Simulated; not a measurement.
# Charge states of V_H(2) in BaH₂

An H vacancy (V_H(2)) in BaH₂ (Pnma), in a supercell of 96 atoms. The total energies were computed with PBEsol. The number in brackets tells inequivalent sites apart, in the order of the run's input. Zero on the horizontal axis is the valence edge.

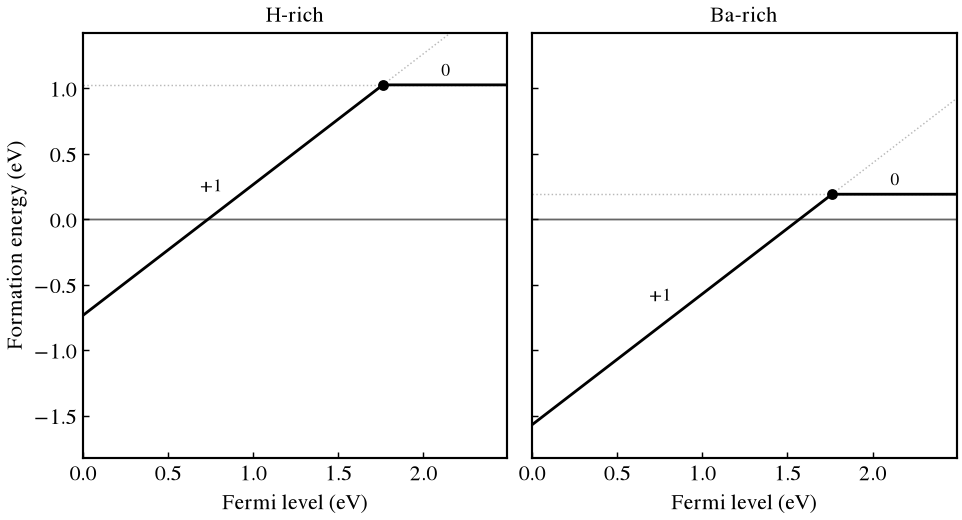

From the valence edge to the conduction edge the lowest charge state goes +1 → 0. The transition level is ε(+1/0) = 1.76 eV, counted from the valence edge. Going from H-rich to Ba-rich conditions lowers all formation energies by 0.84 eV and leaves the transition levels where they are. Dotted lines continue the other charge states. Under H-rich and Ba-rich conditions the energy falls below zero for some positions of the Fermi level, where the crystal would take up the defect by itself. Compounds other than the host aren't considered in these limits. Charge states from +1 to −1 were run. In charge state −1 carriers would sit in a band of the host, so it is left out. Charged states carry corrections for the periodic images and the potential's zero, of up to 0.16 eV. The gap of 2.49 eV is that of PBEsol, which is as a rule too small; with a hybrid functional levels can move by several tenths of an eV too.

Wall times in the study that this comes from, which may hold more runs than are used here, all on 4 threads of Arm Neoverse V2, shared host:

| run | level | formula | atoms | charge | k-mesh | cutoff | runs | wall time |
| --- | --- | --- | --- | --- | --- | --- | --- | --- |
| relaxation of atoms | PBEsol | Ba32H63 | 95 | -1 | 1×1×1 | 420 eV | 1 | 2.5 min |
| relaxation of atoms | PBEsol, spin-polarised | Ba32H63 | 95 | 0 | 1×1×1 | 420 eV | 1 | 2.9 min |
| relaxation of atoms | PBEsol | Ba32H63 | 95 | +1 | 1×1×1 | 420 eV | 1 | 94 s |
| relaxation of atoms | PBEsol, spin-polarised | Ba32H63 | 95 | -1 | 1×1×1 | 420 eV | 1 | 3 min |
| relaxation of atoms | PBEsol | BaH2 | 24 | 0 | 2×1×2 | 420 eV | 1 | 6.7 s |
| SCF and bands | PBEsol | BaH2 | 12 | 0 | 4×7×4 | 420 eV | 2 | 42 to 44 s each |
| SCF, from a saved state | PBEsol | Ba32H63 | 95 | -1 | 2×2×2 | 420 eV | 1 | 2.5 min |
| SCF, from a saved state | PBEsol, spin-polarised | Ba32H63 | 95 | 0 | 2×2×2 | 420 eV | 3 | 6.4 to 7.5 min each |
| SCF and fields at the nuclei, from a saved state | PBEsol, spin-polarised | Ba32H63 | 95 | 0 | 2×2×2 | 420 eV | 1 | 7.7 min |
| SCF, from a saved state | PBEsol | Ba32H63 | 95 | +1 | 2×2×2 | 420 eV | 1 | 2.3 min |
| SCF and fields at the nuclei, from a saved state | PBEsol, spin-polarised | Ba32H63 | 95 | -1 | 2×2×2 | 420 eV | 1 | 7.1 min |
| SCF | PBEsol | BaH2 | 24 | 0 | 4×2×4 | 420 eV | 1 | 11 s |
| place-levels (post-processing) | PBEsol | Ba32H63 | 95 | 0 | – | – | 1 | 0.48 s |

Each time is that of one step. Some steps read the files of earlier runs, which need not all be listed here.
